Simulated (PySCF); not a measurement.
## A series of single points on W

System: W (Im-3m, 1 atom in the cell).
Method: Kohn-Sham DFT of a periodic cell in Gaussian orbitals, PBE, DZVP-MOLOPT-SR/GTH-PBE, no spin polarisation (PySCF 2.14.0).

The 7 runs differ only in the geometry, by an even scaling of the cell at fixed fractional positions. The structure derives from an entry of the Crystallography Open Database.

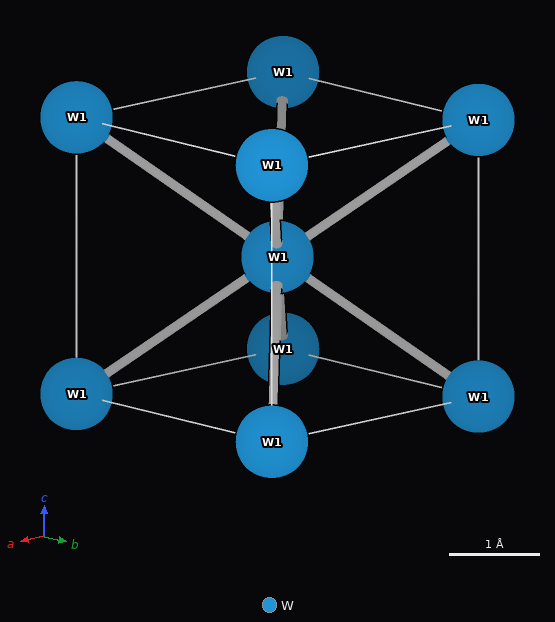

Figure 1. The structure of run 4 (ball-and-stick view of the cell 2 times as large as that of the calculation, set on its symmetry axes, seen at an oblique angle; atoms are numbered from 1 in the order of the input). An atom can appear more than once, as a periodic image.

**The input of run 4**
```python
import json
import numpy as np
from pyscf.pbc import gto, scf, dft, df
from pyscf.pbc.tools import pyscf_ase
from ase.io import read

atoms = read('POSCAR')
cell = pyscf_ase.cell_from_ase(atoms)
cell.basis = 'DZVP-MOLOPT-SR-GTH-q14'
cell.pseudo = 'GTH-PBE-q14'
cell.ke_cutoff = 93  # hartree
cell.exp_to_discard = 0.02
cell.precision = 1e-08
cell.max_memory = 5880  # MB
cell.verbose = 4
cell.build()

res = {}
kpts = cell.make_kpts([4, 4, 4])
mf = dft.KRKS(cell, kpts, xc='pbe')
mf = mf.multigrid_numint()
mf = mf.smearing(sigma=0.00183747, method='fermi')  # hartree
mf.conv_tol = 1e-07
mf.max_cycle = 60

atoms.calc = pyscf_ase.PySCF(method=mf)
print('ASE energy = %.8f eV' % atoms.get_potential_energy())
mf = atoms.calc.method_scan
res.update(converged=bool(mf.converged), e_tot=mf.e_tot, nelec=cell.nelectron, nao=cell.nao, mesh=list(map(int, cell.mesh)), a=cell.lattice_vectors().tolist(), coords=cell.atom_coords().tolist(),
           mo_energy=[np.real(x).tolist() for x in mf.mo_energy], mo_occ=[np.real(x).tolist() for x in mf.mo_occ])
res.update(e_free=mf.e_free, e_zero=mf.e_zero)
res.update(kpts=cell.get_scaled_kpts(kpts).tolist())
res['parts'] = {k: float(np.real(v)) for k, v in mf.scf_summary.items() if np.isscalar(v)}
json.dump(res, open('results.json', 'w'))
if not mf.converged:
    raise SystemExit('SCF not converged')

print('levels (eV)')
for i, kp in enumerate(res['kpts'][:40]):
    print('k %7.4f %7.4f %7.4f  ' % tuple(kp), ' '.join('%.3f' % (x * 27.211386) for x in res['mo_energy'][i][:12]))

# Mulliken populations
dm, s = np.asarray(mf.make_rdm1()), np.asarray(mf.get_ovlp())
sites = cell.aoslice_by_atom()[:, 2:]
tot = np.einsum('kij,kji->i', dm, s).real / len(kpts)
res['mulliken'] = [cell.atom_charge(i) - tot[a0:a1].sum() for i, (a0, a1) in enumerate(sites)]
print('Mulliken charges', np.round(res['mulliken'], 5))
res['done'] = True
json.dump(res, open('results.json', 'w'))
```

**File POSCAR of run 4**
```
W
1.0
   -1.5823450000      1.5823450000      1.5823450000
    1.5823450000     -1.5823450000      1.5823450000
    1.5823450000      1.5823450000     -1.5823450000
W
1
Direct
    0.0000000000      0.0000000000      0.0000000000
```

Command:
```bash
OMP_NUM_THREADS=4 python -u run.py > log
```

Run 6 differs from it as follows:
```diff
-   -1.5823450000      1.5823450000      1.5823450000
-    1.5823450000     -1.5823450000      1.5823450000
-    1.5823450000      1.5823450000     -1.5823450000
+   -1.6031677168      1.6031677168      1.6031677168
+    1.6031677168     -1.6031677168      1.6031677168
+    1.6031677168      1.6031677168     -1.6031677168
```

**Results, with one run withheld**

```tsv
run	volume per atom (Å³)	free energy per atom, from the lowest run given (meV)
1	14.897	75.44
2	15.214	35.38
3	15.531	10.75
4	15.848	0.00
5	16.165	1.72
6	16.482	?
7	16.798	37.65
```

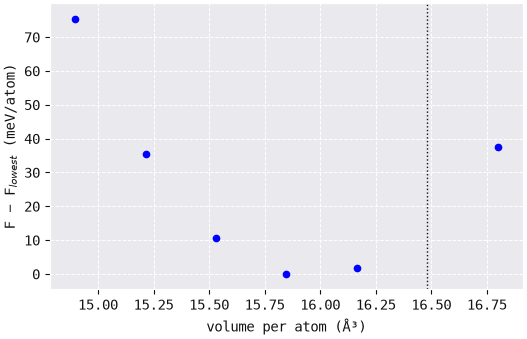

Figure 2. Free energy per atom of the runs given; the dotted line marks run 6.

Fit the runs given and predict run 6.

A cubic polynomial in V^(−2/3) (the Birch–Murnaghan form), fitted to the 6 runs given, misses them by under 0.01 meV per atom. With x = V^(−2/3) − 0.15934 Å⁻², it reads F = 2.698 + 4364.9 x + 1.3828e+06 x² + 1.3634e+06 x³ (meV per atom). At run 6 it gives 14.67 meV per atom, and the run itself gives 14.65. The fit has its minimum at 15.959 Å³ per atom, where V d²F/dV² gives 306 GPa: the bulk modulus at this level, since symmetry fixes the shape and the positions.

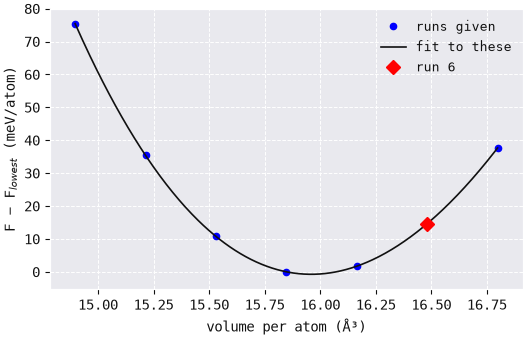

Figure 3. The fit and the withheld run.

**Output, shortened to warnings, some set-up lines, iterations and results (run 6)**
```
[...]
cycle= 1 E= -68.176113703313  delta_E= -0.352  |g|= 3.01  |ddm|=   31
cycle= 2 E= -68.2140832694164  delta_E= -0.038  |g|= 1.95  |ddm|= 24.1
cycle= 3 E= -68.2426028418432  delta_E= -0.0285  |g|= 0.0379  |ddm|= 9.11
cycle= 4 E= -68.242615574879  delta_E= -1.27e-05  |g|= 0.00321  |ddm|= 0.295
cycle= 5 E= -68.2426157469321  delta_E= -1.72e-07  |g|= 1.92e-05  |ddm|= 0.0184
cycle= 6 E= -68.2426157474856  delta_E= -5.54e-10  |g|= 2.91e-07  |ddm|= 9.12e-05
    sigma = 0.00183747  Optimized mu = 0.791527980112  entropy = 0.0130275718882
nelec by numeric integration = 13.999999999999996
    Total E(T) = -68.2426157474845  Free energy = -68.242639685257  E0 = -68.2426277163708
Extra cycle  E= -68.2426157474845  delta_E= 1.12e-12  |g|= 1.63e-07  |ddm|= 3.05e-06
converged SCF energy = -68.2426157474845
ASE energy = -1856.97616012 eV
levels (eV)
k  0.0000  0.0000  0.0000   -52.260 -16.393 -16.393 -16.393 12.271 20.614 20.614 20.614 24.011 24.011 37.697 37.697
k -0.0000  0.0000  0.2500   -52.202 -16.980 -16.582 -16.395 14.627 19.346 19.945 23.222 23.375 24.157 37.928 38.226
k -0.0000  0.0000  0.5000   -52.144 -17.528 -16.765 -16.398 15.675 18.367 22.209 23.848 24.791 27.626 32.250 34.605
k  0.0000 -0.0000  0.7500   -52.202 -16.980 -16.582 -16.395 14.627 19.346 19.945 23.222 23.375 24.157 37.928 38.226
k -0.0000  0.2500  0.0000   -52.202 -16.980 -16.582 -16.395 14.627 19.346 19.945 23.222 23.375 24.157 37.928 38.226
k -0.0000  0.2500  0.2500   -52.144 -17.324 -16.875 -16.513 17.015 18.601 19.544 23.540 24.748 28.419 32.375 36.049
k -0.0000  0.2500  0.5000   -52.144 -17.324 -16.875 -16.513 17.015 18.601 19.544 23.540 24.748 28.419 32.375 36.049
k  0.0000  0.2500  0.7500   -52.202 -16.980 -16.582 -16.395 14.627 19.346 19.945 23.222 23.375 24.157 37.928 38.226
k -0.0000  0.5000  0.0000   -52.144 -17.528 -16.765 -16.398 15.675 18.367 22.209 23.848 24.791 27.626 32.250 34.605
k -0.0000  0.5000  0.2500   -52.144 -17.324 -16.875 -16.513 17.015 18.601 19.544 23.540 24.748 28.419 32.375 36.049
k -0.0000  0.5000  0.5000   -52.144 -17.528 -16.765 -16.398 15.675 18.367 22.209 23.848 24.791 27.626 32.250 34.605
k  0.0000  0.5000  0.7500   -52.144 -17.324 -16.875 -16.513 17.015 18.601 19.544 23.540 24.748 28.419 32.375 36.049
k  0.0000  0.7500 -0.0000   -52.202 -16.980 -16.582 -16.395 14.627 19.346 19.945 23.222 23.375 24.157 37.928 38.226
k  0.0000  0.7500  0.2500   -52.202 -16.980 -16.582 -16.395 14.627 19.346 19.945 23.222 23.375 24.157 37.928 38.226
k -0.0000  0.7500  0.5000   -52.144 -17.324 -16.875 -16.513 17.015 18.601 19.544 23.540 24.748 28.419 32.375 36.049
k  0.0000  0.7500  0.7500   -52.144 -17.324 -16.875 -16.513 17.015 18.601 19.544 23.540 24.748 28.419 32.375 36.049
k  0.2500 -0.0000  0.0000   -52.202 -16.980 -16.582 -16.395 14.627 19.346 19.945 23.222 23.375 24.157 37.928 38.226
k  0.2500  0.0000  0.2500   -52.144 -17.324 -16.875 -16.513 17.015 18.601 19.544 23.540 24.748 28.419 32.375 36.049
k  0.2500 -0.0000  0.5000   -52.144 -17.324 -16.875 -16.513 17.015 18.601 19.544 23.540 24.748 28.419 32.375 36.049
k  0.2500  0.0000  0.7500   -52.202 -16.980 -16.582 -16.395 14.627 19.346 19.945 23.222 23.375 24.157 37.928 38.226
[...]
```

Notes: Points of doubt noted for this run: coarse mesh. Spin–orbit coupling is left out, which matters for W. The k-point mesh is coarse for a cell of this size, so the results may not be converged.

Run times: 7 timed runs behind this took 26 to 29 s of wall time each (median 27 s), on 4 threads of Arm Neoverse V2. The hosts were shared with other jobs, which can slow a run.
